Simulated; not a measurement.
# Phonon-limited resistivity of NiTe2 (P-3m1), part 2 of 5

Wanted: the electron–phonon coupling λ, α²F(ω) and the phonon-limited resistivity of NiTe2 (P-3m1), on meshes from cheap to dear.

DFT PBEsol, scalar-relativistic, plane waves, PAW; PAW set soft_1.

So far. Step 2 (Relaxation): The largest force is now 0.0026 eV/Å and the largest stress component 0.043 GPa. The relaxed cell has a = 3.837, c = 5.132 Å (conventional setting).

## (3) Relaxing tightly for phonons

Residual forces and stress shift phonon frequencies, so the cell is relaxed again, with tight thresholds and the mesh and smearing of this input.

The input, input.yaml:

```yaml
crystal:
  lattice:
    - [3.8367924128, 0.0, 0.0]
    - [-1.9183962064, 3.3227596985, 0.0]
    - [0.0, 0.0, 5.1320537168]
  atoms:
    - { symbol: Ni, position: [0.0, 0.0, 0.0] }
    - { symbol: Te, position: [0.3333333333, 0.6666666667, 0.2515129592] }
    - { symbol: Te, position: [0.6666666667, 0.3333333333, 0.7484870408] }
kpoints:
  mp_grid: { grid: [9, 9, 6] }
hamiltonian:
  xc: pbesol
  pseudopotentials: { kind: paw, paw: { folder: soft_1 }, xc_functional: pbe }
scf:
  occupations: { method: methfessel_paxton, width: 0.2 }
output:
  forces: true
  stress: true
  eigenvalues: true
  write_density: true
  write_potential: true
  elf: true
  volumetric_format: npy
relax:
  adjacent_minimum: "off"
  f_tol: 0.001
  max_steps: 60
  cell: { stress_tol: 0.01 }
```

Launch:

```
$ dft run input.yaml --threads 4 --pin off --max-ram 12288MiB --backend cpu --events-out ev --progress --plain --runs-dir out
```

Numbers of over 12 decimals in the logs are rounded to 6 here.

The log of the run:

```text
[the first part of the log is left out]
  E_paw        = -10808.826160  (= ΣΔE_a)
  E_vpaw       = -1388.639007  (= ΣTr[D̂ρ^β])
  E_aug_tail   = 0.001086  (compensation charges beyond the density's cutoff)
  E_ewald      = -5833.718503
  E_core_change = 0.946912  (= ΣΔE_core)
  E_smearing   = 0.000209  (= −TS)
  E_closure    = 0.000000  (closes the sum)
  Σ components = -19608.960487   (vs F -19608.960487, Δ=0.00e0)
--- Forces (eV/Å), atoms counted from 1 ---
  atom   1  Ni     0.00000000    -0.00000000     0.00000000
  atom   2  Te    -0.00000000    -0.00000000     0.00004474
  atom   3  Te     0.00000000     0.00000000    -0.00004474
  max |Σ_I F_I| component: 4.63e-18 eV/Å
--- Stress (GPa, compression-positive) ---
        0.001255       0.000000      -0.000000
        0.000000       0.001255       0.000000
       -0.000000       0.000000      -0.001462
  P = ⅓ Tr σ = 0.0003 GPa (0.003 kbar)
--- Band table (eV; the first three rows and the last of 62) ---
[...]
--- Relaxed structure (5 steps of the walk, 5 accepted, 1 SCFs on fresh bases) ---
[...]
cell:  # Å, volume = 65.4186 Å³
    - [3.835883, 0, 0]
    - [-1.917942, 3.321972, 0]
    - [0, 0, 5.133807]
  atoms:
    - { symbol: Ni, position: [0, 0, 0] }
    - { symbol: Te, position: [0.333333, 0.666667, 0.251437] }
    - { symbol: Te, position: [0.666667, 0.333333, 0.748563] }
```

Wall time 9.8 s (4 threads of Intel Xeon Platinum 8488C (Sapphire Rapids), shared host); peak memory 0.48 GiB.

Little changed from the start: no atom moved by 0.005 Å and no cell edge by 0.1 %.

Numbers from this step:

| Property | Result |
| --- | --- |
| pressure | 3.49e-4 GPa |

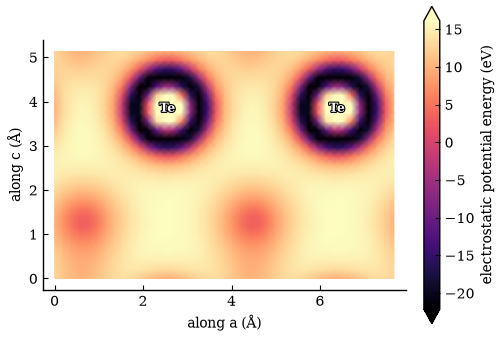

Electrostatic potential energy in the ac plane at fractional y = 0.333, with atoms of Te within 0.2 Å of it. With pseudopotentials it is smooth inside the atoms' cores, unlike the true potential.

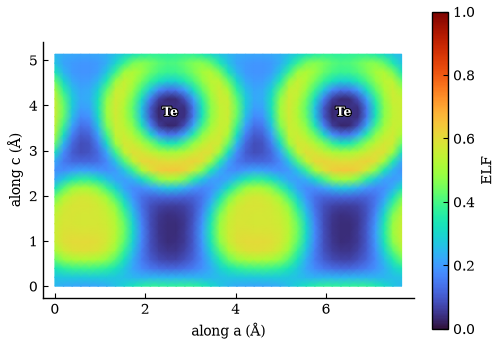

ELF in the ac plane at fractional y = 0.333, with atoms of Te within 0.2 Å of it. It is the smooth field of the valence electrons, not physical close to the nuclei.

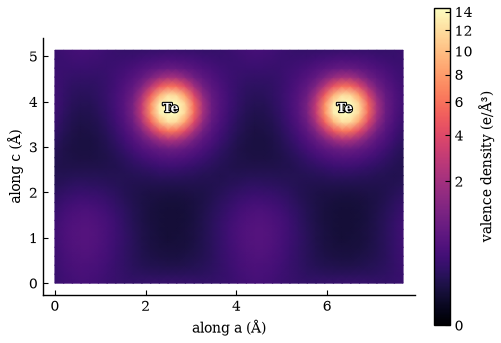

Valence density in the ac plane at fractional y = 0.333, with atoms of Te within 0.2 Å of it. It is the smooth field of the valence electrons, not physical close to the nuclei. The colour scale is stretched toward low values.

The largest force is now 4.5e-5 eV/Å and the largest stress component 0.0015 GPa, small enough for phonons.

## (4) Lattice stability: q 2×2×2, k 6×6×4

Couplings are defined for a stable lattice alone, so phonons come first.

The input, input.yaml:

```yaml
crystal:
  lattice:
    - [3.8358833166, 0.0, 0.0]
    - [-1.9179416583, 3.3219723982, 0.0]
    - [0.0, 0.0, 5.133806882]
  atoms:
    - { symbol: Ni, position: [0.0, 0.0, 0.0] }
    - { symbol: Te, position: [0.3333333333, 0.6666666667, 0.2514370087] }
    - { symbol: Te, position: [0.6666666667, 0.3333333333, 0.7485629913] }
kpoints:
  mp_grid: { grid: [6, 6, 4] }
hamiltonian:
  xc: pbesol
  pseudopotentials: { kind: paw, paw: { folder: soft_1 }, xc_functional: pbe }
scf:
  occupations: { method: methfessel_paxton, width: 0.2 }
output:
  eigenvalues: true
phonons:
  method: dfpt
  qmesh: [2, 2, 2]
  temperatures: { t_max: 1000, t_step: 50 }
  qpath:
    path:
      - [[0.0, 0.0, 0.0], [0.5, 0.0, 0.0], [0.33333333, 0.33333333, 0.0], [0.0, 0.0, 0.0], [0.0, 0.0, 0.5], [0.5, 0.0, 0.5], [0.33333333, 0.33333333, 0.5], [0.0, 0.0, 0.5]]
      - [[0.5, 0.0, 0.5], [0.5, 0.0, 0.0]]
      - [[0.33333333, 0.33333333, 0.5], [0.33333333, 0.33333333, 0.0]]
    npoints: 10
```

The log of the run:

```text
Warning: phonons: the dynamical matrix that this run interpolates holds no multipole term above the dipole-dipole one, and a site of this crystal is no centre of inversion, so its interpolated transverse optical and acoustic branches and sound speeds can stay off near Gamma, and the density of states and the thermodynamics with them. What a run solves at a wave vector of phonons.qpoints, Gamma apart, where the deck admits one, is free of this, and under fd what a larger phonons.supercell samples
[...]
Crystal: 3 atoms, lattice volume = 65.419 Å³
Basis set: ecut = 420 eV, 1277 PW (Γ), exchange–correlation on 54×54×72 points (8 copies of the dense FFT grid, shifted against one another)
Bands: 30, of which v1, the nominal top of the filled ones, is band 25 counted from 1 (24 counted from 0)
Symmetry: 12 space group operations
k-points: 24 of 144
[...]
SCF iter   1: F=—  HF=-19612.809127 eV  |F-HF|=—  |Δ(HF+E_count)|=         —  Δρ=1.90e-1  dr2=2.49e1  ethr=3.10e-3  ⟨swp⟩=6.9  Hψ=3251  notcnv=0
[...]
SCF iter  16: F=-19608.972804 eV  HF=-19608.972804 eV  |F-HF|=0.00e0  |Δ(HF+E_count)|=    0.00e0  S|Δr|=    0.00e0  Δρ=6.49e-8  dr2=3.05e-12  ethr=1.00e-12  ⟨swp⟩=8.2  Hψ=3492  notcnv=0
SCF 1 converged in 16 iterations: F = -19608.972804 eV  dr2 = 3.05e-12
[...]
SCF iter   1: F=—  HF=-19608.972797 eV  |F-HF|=—  |Δ(HF+E_count)|=         —  Δρ=6.38e-7  dr2=1.69e-10  ethr=2.32e-7  ⟨swp⟩=3.2  Hψ=5091  notcnv=0
eigensolver tolerance schedule: the retry pair's looser diagonalisation over-reported the residual by 684109.78 of it (diagonalisation noise at an unbounded share of the residual, at the tolerance the schedule requests for it); recorded, not acted on — ethr = c·dr2/N_el stays at c = 1.0e-1
[...]
SCF iter   2: F=—  HF=-19608.972804 eV  |F-HF|=—  |Δ(HF+E_count)|=   7.13e-6  S|Δr|=    0.00e0  Δρ=2.90e-7  dr2=2.64e-11  ethr=1.00e-12  ⟨swp⟩=4.0  Hψ=2182  notcnv=0
SCF iter   3: F=-19608.972804 eV  HF=-19608.972804 eV  |F-HF|=7.28e-12  |Δ(HF+E_count)|=  7.28e-12  S|Δr|=    0.00e0  Δρ=1.72e-7  dr2=8.45e-12  ethr=1.00e-12  ⟨swp⟩=5.2  Hψ=2322  notcnv=0
SCF 2 converged in 3 iterations: F = -19608.972804 eV  dr2 = 8.45e-12
phonons: the bands overlap, so this run is a metal and interpolates without the dipole-dipole term. If the crystal is really an insulator or semiconductor, its LO-TO splitting is missing
NSCF: frozen V_eff on 24 k-points
WARN: eigensolver did not converge (k=4): 1 band(s) unlocked after 20 sweeps at ethr=2.01e-12 eV (storage-precision floor; scheduled 1.00e-12 eV) (lowest unlocked band 29, counted from 0; max residual 2.59e-5 eV among the unlocked bands, 2.59e-5 eV over every band; other slots of this pass that fall short are told together in one closing line; warning suppressed until the next SCF loop or pass starts)
WARN: eigensolver did not converge in 2 slots of this pass, the one above among them; of largest residual over every band (k=8): 1 band(s) unlocked (lowest unlocked band 29, counted from 0; max residual 8.26e-5 eV among the unlocked bands, 8.26e-5 eV over every band); of lowest unlocked band (k=4): band 29
[...]
DFPT response loops at q = (0, 0, 0) (fractional): preconditioner auto → Kerker (q_TF=auto, 2.609 Å⁻¹) (partly filled bands, converged f_vac=0.008); β = 1.00, the filter's whole step (`scf.mixing.beta` (0.50) is not read by the response loops under this deck's `scf.mixing.preconditioner`; to damp them name `kerker` or `kerker_dos`, under which they read `scf.mixing.beta`, and type it under 1.00, their step now; both keys bind the ground state too); Broyden in place of MSR1
[...]
SCF converged after 16 iterations
Stability not checked: this state was not tested for a lower state beside it, because cold or Methfessel-Paxton smearing, or corrected tetrahedra, fill the levels in a way that the test cannot read (fill_not_monotonic; see scf.lower_state_search)
Free energy (F): -19608.972804 eV
[...]
Internal energy: -19608.975243 eV  (E = F + TS)
E sigma→0 (E₀):  -19608.973414 eV
Entropy (-TS):   0.002440 eV (0.813 meV/atom)
Fermi energy:    12.945782 eV
[...]
--- Band table (eV; the first three rows and the last of 24) ---
  k-point 0: bands = [... 21 lower, 11.1874, 13.1450, 13.1450, 13.7677, 13.7677, 15.4455, 16.2333, 18.3948, ... 1 higher]
  k-point 1: bands = [... 21 lower, 11.1945, 12.7704, 12.7704, 14.0154, 14.2406, 14.2406, 16.6617, 18.6673, ... 1 higher]
  k-point 2: bands = [... 21 lower, 11.1594, 12.2421, 12.5275, 12.5275, 14.6083, 14.6083, 17.4650, 18.1555, ... 1 higher]
  k-point 23: bands = [... 21 lower, 10.3217, 10.8261, 11.1059, 11.1059, 15.2499, 15.2499, 19.9855, 19.9855, ... 1 higher]
--- Phonons (Γ-DFPT): 4 representative perturbations + reference (Σ response iterations 12) ---
  ASR residual: 7.236e-5 → 0.000e0 eV/Å²; symmetrization residual: 7.751e-6 eV/Å²
  ASR residual per site (eV/Å²): 3.49e-5 7.24e-5 7.24e-5
  Γ frequencies (cm⁻¹): 0.00 0.00 0.00 98.35 98.35 157.74 208.12 227.31 227.31
--- Phonons (arbitrary-q DFPT): 4 irreducible q on the 2×2×2 mesh ---
  q = [0.0000, 0.0000, 0.0000] (star 1, of the zone-centre solve; hermiticity 1.71e-6, symmetrization 2.54e-12): -0.00 0.00 0.00 98.35 98.35 157.74 208.12 227.31 227.31
  q = [0.0000, 0.0000, -0.5000] (star 1, 4 solved perturbations in 142 linear systems a pass and spin channel, the states on 47 of 144 k-point pairs; hermiticity 1.71e-5, symmetrization 1.52e-5): 34.48 34.48 68.45 102.70 102.70 138.23 199.52 221.57 221.57
  q = [0.0000, -0.5000, 0.0000] (star 3, 6 solved perturbations on 47 of 144 k-point pairs; hermiticity 6.71e-7, symmetrization 1.35e-13): 79.68 83.25 95.15 102.34 113.36 140.27 197.25 214.57 223.22
[...]
sum rule: each row above includes the acoustic sum rule's correction from the zone centre's row sums; it moved no ω² by more than (0.40 cm⁻¹)²
  mesh force constants: q→R imaginary residual 2.26e-17; ASR residual 7.236e-5 → 0.000e0 eV/Å²; symmetrization residual 7.994e-15 eV/Å²
  interpolated dispersion: 93 rows × 9 modes
  density of states and harmonic sums: on the 20×20×12 q-mesh, interpolated from the force constants of a 2×2×2 supercell (no non-analytic term)
  largest difference from the sums on the solved wave vectors: F 9.03e-2 eV, S 1.23e-4 and C_V 3.23e-5 eV/K
  zero-point energy: 0.075392 eV/cell   skipped modes (ω ≤ 0): 3   left out of the sums: 6.94e-5 of the cell's modes: C_V's classical limit lies that fraction below 3 k_B per atom; for a crystal, a wire or a layer, F and S can be off by more, and a phonons.interpolated_qmesh denser along its periods is the remedy for the sampling
```

The job ended after 48 s (4 threads; peak memory 0.67 GiB).

Numbers from this step:

| Quantity | Value |
| --- | --- |
| zero point energy | 0.07539 eV/cell |
| share of imaginary modes in the plain interpolation between solved wavevectors | 0 |
| highest frequency, solved or plainly interpolated | 227.3 cm⁻¹ |
| Debye temperature (second moment) | 276 K |

Solved on the 2×2×2 mesh alone; all other wavevectors are interpolated. Phonon branches along the path, in cm⁻¹:

```csv
point,branch 1,branch 2,branch 3,branch 4,branch 5,branch 6,branch 7,branch 8,branch 9
Γ,0,0,0,98,98,158,208,227,227
M,80,83,95,102,113,140,197,215,223
K,90,90,95,111,111,132,196,219,219
Γ,0,0,0,98,98,158,208,227,227
A,34,34,68,103,103,138,200,222,222
L,68,70,78,95,133,148,200,222,226
H,76,93,93,117,117,136,198,222,222
A,34,34,68,103,103,138,200,222,222
jump to L,68,70,78,95,133,148,200,222,226
M,80,83,95,102,113,140,197,215,223
jump to H,76,93,93,117,117,136,198,222,222
K,90,90,95,111,111,132,196,219,219
```

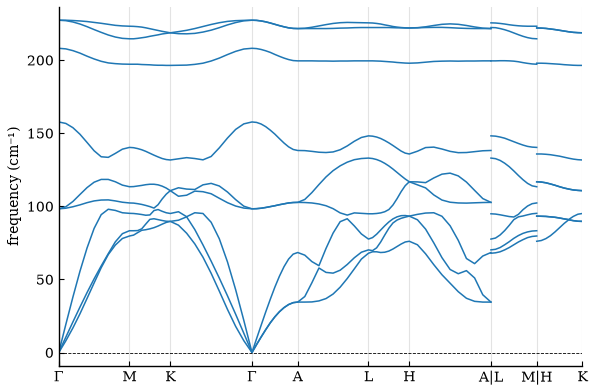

Phonon branches along the path.

Lowest modes at the softest wavevector of the mesh. The modes at q = (0.000, 0.000, 0.500) (shares of kinetic energy by element, %):

```csv
mode,frequency (cm⁻¹),Ni %,Te %
1,34.5,17,83
2,34.5,17,83
3,68.4,17,83
4,102.7,0,100
5,102.7,0,100
6,138.2,0,100
```

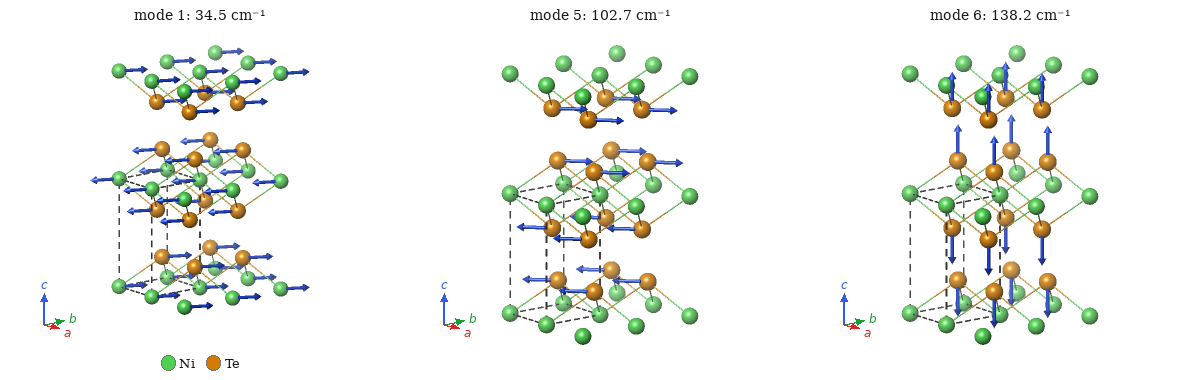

Displacement patterns of modes 1, 5 and 6 at q = (0.000, 0.000, 0.500); arrows are exaggerated. Bonds to atoms that aren't drawn are left out. 2×2×2 cells are drawn. Some periodic images of atoms are drawn too.

Among the solved wavevectors the lowest mode, translations apart, is 34.5 cm⁻¹, so these are real on this k mesh.

(Continued in part 3 of 5.)

[Logs are printed without paths, hosts, clocks, repeated set-up lines and the standing remarks that a program may print on its own settings, such as how far it seeks lower states.]

[Hosts, paths, dates, database ids (printed as entryN), source tags and the programs' standing remarks are cut or masked in the printed files.]
